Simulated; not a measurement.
# Ru_C in C (Fd-3m), charge +1, part 2 of 2

Aim: the structure, spin and electronic states of Ru_C in C (Fd-3m) with charge +1. The model is a cell of 128 host atoms with 1 C taken out and 1 Ru put in.

Plane-wave PAW DFT, PBEsol; relaxation and single points of a defect supercell at fixed charge in a uniform background.

So far: Set-up; Geometry, PBEsol.

## Step 3: Single point

Level of this step: plane-wave PAW DFT, PBEsol; single point of a charged defect supercell on the structure relaxed with PBEsol; PAW set soft_1.

The relaxed structure is kept and the sampling changed to a 2×2×2 shifted mesh. This run also reports how far each state near the gap is spread, and the spin density at the nuclei.

The sampling is now a 2×2×2 shifted mesh.

File qp1_M1.point/input.yaml:

```yaml
crystal:
  checkpoint: "../qp1_M1.relax.run"
  host: checkpoint
total_charge: 1
basis:
  ecutwfc: 420
  xc_grid: 2
hamiltonian:
  xc: pbesol
  pseudopotentials: { kind: paw, paw: { folder: soft_1 }, xc_functional: pbe }
kpoints:
  mp_grid: { grid: [2, 2, 2], shift: [0.5, 0.5, 0.5] }
magnetization:
  spin_polarized: true
  initial_magnetization: 1
  spin_locking: { lock_magnetization: hard }
scf:
  occupations: { method: fermi_dirac, width: 0.01 }
  max_iter: 100
output:
  forces: true
  eigenvalues: true
  charged_corrections:
    epsilon: 5.87
    static_epsilon: 5.87
    defect_position: [0.5, 0.5, 0.5]
  eigenstates: { localisation: true }
  populations: true
  efg: {}
  band_densities: [{ bands: [v1, v1] }, { bands: [c1, c1] }]
  write_density: true
  write_potential: true
  volumetric_format: npy
checkpoint:
  read: "../qp1_M1.relax.run"
  write: "../qp1_M1.point.run"
  compress: false
  write_wavefunctions: false
  write_every: 100000
```

Launch:

```console
> dft run input.yaml --threads 4 --pin off --max-ram 7536MiB --backend cpu --events-out ev --progress --plain --runs-dir out
```

Numbers of over 12 decimals in the logs are rounded to 6 here.

The log of the run:

```text
[...]
crystal.checkpoint: the structure is that of <dir>, a `relax` run, at its step 13: its result, under pbesol at a charge of 1 e; 128 atoms read, 0 with a starting moment; crystal.structure_sha256 for this input is
Ru: output.efg is read without spin–orbit coupling, which moves field gradients at and beside such atoms by some per cent and up to a factor of two; PAW files take it under magnetization.noncollinear and magnetization.spin_orbit
[...]
Crystal: 128 atoms, lattice volume = 718.100 Å³
Basis set: ecut = 420 eV, 14163 PW (Γ), exchange–correlation on 144×144×144 points (8 copies of the dense FFT grid, shifted against one another)
Bands: 390, of which v1, the nominal top of the filled ones, is band 262 counted from 1 (261 counted from 0)
Symmetry: 1 space group operations
[...]
k-points: 4 of 8 (time reversal used)
[...]
Stability of the state it starts from, as read at its close in the collinear treatment: not read negative (Ritz values of 1 − χ₀K, real part plus size of imaginary part, from 1.1 to 1.4, by its mixing steps under no symmetry); [...]
Starting moments: Σ|m| = 1 μB on 128 of 128 sites; this step starts from the density that it was given
[...]
iter 1 solved again at ethr=9.04e-5 eV; its pass at ethr=3.10e-3 eV (dr2=4.73e-1 eV) is discarded
[...]
SCF iter  11: F=-37147.935360 eV  HF=-37147.935360 eV  |F-HF|=3.31e-9  |Δ(HF+E_count)|=   8.30e-9  Δρ=4.27e-7 (↑1.42e-7 ↓4.27e-7)  dr2=3.74e-9  dr2_m=2.47e-10  M=1.000 μB ∫|m|=1.059 μB  ethr=1.91e-11  ⟨swp⟩=13.9  Hψ=20726  notcnv=0
SCF 1 converged in 11 iterations: F = -37147.935360 eV  dr2 = 3.74e-9
[...]
SCF converged after 11 iterations
[...]
Magnetization: 1.0000 μB (262.0000 up, 261.0000 down)
Absolute magnetization: 1.0619 μB (∫|ρ↑−ρ↓|, with the PAW one-centre terms)
[...]
Per-site moments (μB) at R_I (Å): [(0.00133438, 0.633973), (0.0010988, 0.633836), (0.001334, 0.633678), [... 125 left out ...]
Free energy (F): -37147.935360 eV
[...]
Internal energy: -37147.932339 eV  (E = F + TS)
E sigma→0 (E₀):  -37147.933849 eV
Entropy (-TS):   -0.003021 eV (-0.024 meV/atom)
Fermi energy:    13.600641 (↑ 15.245207, ↓ 13.593917) eV
[...]
--- Forces (eV/Å), atoms counted from 1 ---
  atom   1  C      0.00757001     0.00756548     0.04249645
  atom   2  C     -0.00940279    -0.00892261    -0.04829531
  [... 51 atoms left out ...]
  atom  54  C     -0.37760044     0.08519665     0.01136510
  atom  55  C      0.14937259     0.02841827    -0.03781025
  [... 5 atoms left out ...]
  atom  61  C      0.22435107    -0.13438690     0.01418266
  [... 16 atoms left out ...]
  atom  78  C      0.08334845    -0.37643872     0.01084214
  [... 4 atoms left out ...]
  atom  83  C     -0.11606899    -0.11613670     0.22119895
  atom  84  C     -0.10947380    -0.11269030    -0.49505634
  atom  85  Ru     0.18027897     0.18717081     0.30604806
  atom  86  C      0.23628136     0.23468165    -0.23906324
  atom  87  C     -0.01539225    -0.01455854     0.21829583
  [... 21 atoms left out ...]
  atom 109  C     -0.13419927     0.22368609     0.01528470
  [... 19 atoms left out ...]
  max |Σ_I F_I| component: 2.48e-6 eV/Å
--- PAW observables at the nuclei: V_zz in 10²¹ V/m², potentials from the cell's mean, atoms counted from 1 ---
  [... 106 lines on atoms farther from the defect left out ...]
  atom  54  C  V_zz =    -0.953840   η = 0.0910   by run symmetry: allowed
            electrostatic potential = -420.145237 V   contact ρ = 860.748451 e/Å³   contact ρ_s (e/Å³): all electrons -0.040729, valence -0.041497
  atom  55  C  V_zz =    -0.311055   η = 0.9164   by run symmetry: allowed
[...]
atom  61  C  V_zz =    +0.280973   η = 0.4453   by run symmetry: allowed
[...]
atom  78  C  V_zz =    -0.954987   η = 0.0902   by run symmetry: allowed
[...]
atom  83  C  V_zz =    +0.303496   η = 0.4194   by run symmetry: allowed
[...]
atom  84  C  V_zz =    -1.060087   η = 0.2436   by run symmetry: allowed
[...]
atom  85  Ru V_zz =    +2.728706   η = 0.6175   by run symmetry: allowed
[...]
atom  86  C  V_zz =    -1.130364   η = 0.2932   by run symmetry: allowed
[...]
atom  87  C  V_zz =    +0.327662   η = 0.5086   by run symmetry: allowed
[...]
atom 109  C  V_zz =    +0.280006   η = 0.4467   by run symmetry: allowed
[...]
--- Charged-cell corrections in eV (Makov–Payne, q = +1.000 e, ε = 5.870) ---
[...]
E_corr1          = +0.395605  (monopole, q²α_M/2εL)
[...]
--- Band table (eV; the first three rows and the last of 8) ---
[...]
[... further k-points left out ...]
--- Löwdin populations: 128 sites ---
  site symbol       q [e]    m [muB]
     0      C      3.9815     0.0020
     1      C      3.9815     0.0016
  [... 51 atoms left out ...]
    53      C      4.0666    -0.0041
    54      C      3.9971     0.0124
  [... 5 atoms left out ...]
    60      C      3.9949     0.0177
  [... 16 atoms left out ...]
    77      C      4.0668    -0.0040
  [... 4 atoms left out ...]
    82      C      3.9969     0.0193
    83      C      4.0733    -0.0037
    84     Ru     15.2123     0.6116
    85      C      4.0822    -0.0027
    86      C      3.9936     0.0195
  [... 21 atoms left out ...]
   108      C      3.9948     0.0177
  [... 19 atoms left out ...]
  spilling = 0.003248 (of n_electrons = 523.000000)
--- Band densities, each state counted as filled ---
  window                                       electrons  max residual (eV)  cut levels
  bands: [v1, v1]                    1.000000 + 1.000000             9.3e-5           0
  bands: [c1, c1]                    1.000000 + 1.000000             6.9e-5           0
```

The job ended after 4.5 min (4 threads of Arm Neoverse V1, shared host; peak memory 5.7 GiB).

In the SCF lines HF is the Harris–Foulkes energy and dr2 the Hartree energy of the density residual, in eV; the loop may stop once dr2 is under the threshold and the program's other checks hold. Hψ counts applications of the Hamiltonian.

Under PBEsol at a 2×2×2 shifted mesh the largest force component on this structure is 0.50 eV/Å, so it isn't at rest in these settings.

States next to the filling edge at the first k-point, on the run's own zero (eigenstates.tsv). The participation number counts the atoms that a state is spread over, of 128; bands count from 0.

```csv
spin,band,energy (eV),occupation,participation,largest share on,share
down,255,12.592,1.00,118.1,Ru85,0.02
down,256,12.631,1.00,116.8,Ru85,0.02
down,257,13.084,1.00,122.4,Ru85,0.02
down,258,13.472,1.00,2.8,Ru85,0.59
down,259,13.514,1.00,3.3,Ru85,0.54
down,260,13.548,0.99,112.7,Ru85,0.03
down,261,13.609,0.18,83.4,Ru85,0.07
down,262,17.304,0.00,10.0,Ru85,0.26
down,263,17.405,0.00,10.3,Ru85,0.24
down,264,17.448,0.00,10.2,Ru85,0.24
down,265,18.412,0.00,116.2,C48,0.01
up,256,12.607,1.00,108.3,Ru85,0.04
up,257,13.052,1.00,7.2,Ru85,0.37
up,258,13.090,1.00,7.8,Ru85,0.35
up,259,13.090,1.00,5.1,Ru85,0.44
up,260,13.538,1.00,119.4,Ru85,0.01
up,261,13.587,1.00,119.1,Ru85,0.01
up,262,17.221,0.00,9.9,Ru85,0.26
up,263,17.329,0.00,10.0,Ru85,0.24
up,264,17.370,0.00,9.9,Ru85,0.24
up,265,18.406,0.00,116.1,C48,0.01
up,266,18.428,0.00,116.2,C83,0.02
```

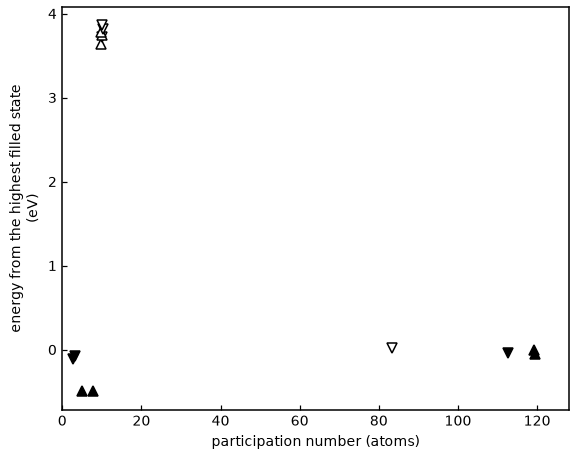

States next to the filling edge at the first k-point: energy against spread. Filled marks are occupied, open marks empty; triangles up and down are the spins.

Löwdin populations of the atoms near the centre, and their excess over far atoms of the same element, which can also hold differences between inequivalent host sites (the log counts sites from 0):

```csv
atom,distance from the centre (Å),electrons,excess
Ru85,0.03,15.212,-
C86,1.79,4.082,0.101
C84,1.82,4.073,0.092
C54,1.83,4.067,0.085
C78,1.83,4.067,0.085
C83,2.55,3.997,0.015
C61,2.56,3.995,0.013
C87,2.56,3.994,0.012
```

The largest moments in the atoms' spheres: Ru85 0.35, C87 0.01, C83 0.01, C61 0.01, C109 0.01, C91 0.01 μB.

Contact couplings A = (2/3) μ0 ge μB gN μN ρs / (2S h), for each element's most abundant magnetic isotope:

```csv
atom,isotope,distance from the centre (Å),contact spin density (e/Å³),A (MHz)
C83,13C,2.55,0.0915,15.2
C87,13C,2.56,0.0886,14.8
Ru85,101Ru,0.03,-0.389,13.3
C53,13C,2.57,0.0619,10.3
C77,13C,2.57,0.0618,10.3
C61,13C,2.56,0.0618,10.3
C109,13C,2.56,0.0617,10.3
C93,13C,2.57,0.0607,10.1
C117,13C,2.57,0.0606,10.1
C79,13C,2.57,0.0536,8.9
```

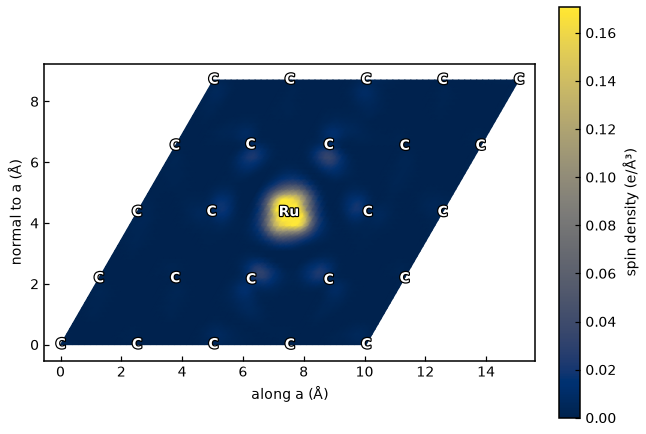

Spin density in the ac plane at fractional y = 0.500, through the centre, with atoms of C and Ru within 0.45 Å of it.

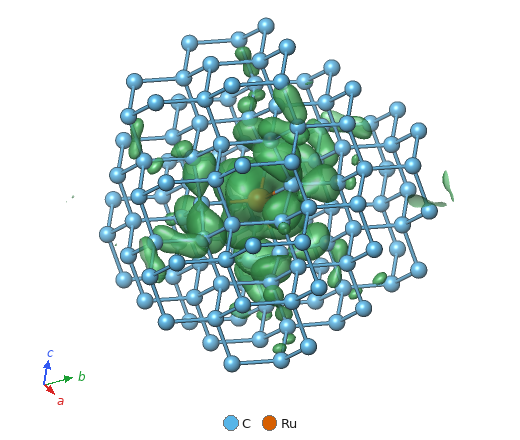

Surface of spin density = 0.0046 e/Å³, which holds about 70 % of the integral of its size. Atoms within 5.5 Å of the centre are drawn.

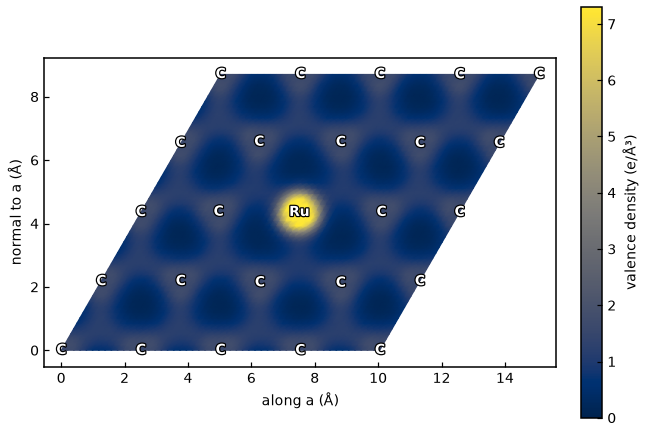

Valence density in the ac plane at fractional y = 0.500, through the centre, with atoms of C and Ru within 0.45 Å of it. It is the smooth field of the valence electrons, not physical close to the nuclei.

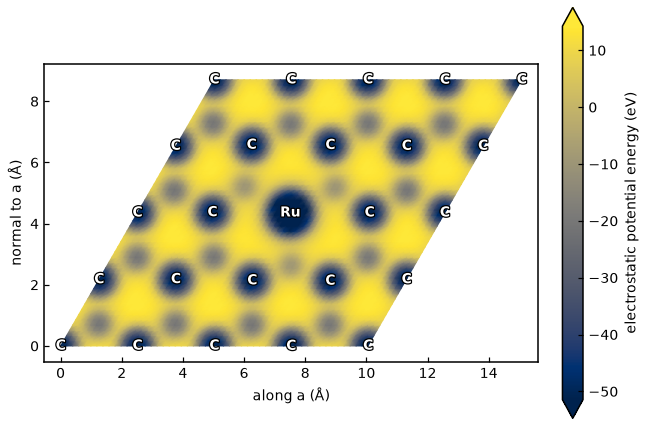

Electrostatic potential energy in the ac plane at fractional y = 0.500, through the centre, with atoms of C and Ru within 0.45 Å of it. With pseudopotentials it is smooth inside the atoms' cores, unlike the true potential.

From the caveats of place-levels on the PBEsol run of this state at a 2×2×2 shifted mesh, each cut to its opening words:

- charge +1 (1 μB): a band-filling correction moves a carrier to the host's band edge, which changes its energy by -0.310 eV

## Step 4: Results

| Property | Result |
| --- | --- |
| charge | +1 |
| total moment | 1.00 μB, locked in the input |
| energy gained in the first finished relaxation of this state as set up | 16.67 eV, from the randomly displaced start |
| largest displacement from the ideal sites | 0.29 Å |
| neighbours of Ru85 | C 1.81, C 1.81, C 1.82, C 1.82, C 2.54, C 2.54, C 2.54, C 2.56, C 2.56, C 2.56, C 2.56, C 2.57, C 2.58, C 2.58 Å |
| move of Ru85 off its site | 0.03 Å |
| states at the filling edge | filled in part |
| largest moment in an atom's sphere | 0.35 μB on Ru85 |

At charge +1 the cell relaxes by 16.67 eV from its start (a figure that depends in part on that start) in its first finished relaxation; after the last one (PBEsol) atoms stand up to 0.29 Å from the ideal sites. place-levels (PBEsol) holds charge +1 at 1 μB, and puts (+1/0) at 0.00 eV (with band filling) above the valence top, with a gap of 4.02 eV. The energy fell by 16.674 eV from the randomly displaced start; against the sites as typed, C54 ends farthest off, by 0.29 Å, once the mean shift is taken out. Against a neutral run at the same places, place-levels reads the difference in charge as narrow (1.28 Å where it is widest against the cell, wide from 1.42 Å); the carrier so read can be that of either run. Under PBEsol at a 2×2×2 shifted mesh, some levels at the filling edge are filled in part, under a smearing of 0.01 eV. Under PBEsol at a 2×2×2 shifted mesh, the place-levels run that reads this state adds a band-filling term of -0.31 eV, which it does where it finds carriers beyond a band edge of the host. Keep in mind: PBEsol makes the gap too small and tends to spread out bound carriers; spin–orbit coupling, which can matter with heavy atoms, is left out; force components of up to 0.50 eV/Å remain in a run at the final settings.

[Logs are printed without paths, hosts, clocks, repeated set-up lines and the standing remarks that a program may print on its own settings, such as how far it seeks lower states.]

[Hosts, paths, dates, database ids (printed as entryN), source tags and the programs' standing remarks are cut or masked in the printed files.]

[A defect's name tells the site on which it was built; relaxed atoms can leave that site.]

[For some hosts the program warned that the k-mesh of the response run may be too coarse for force constants and the static dielectric constant; such warnings are not shown here.]
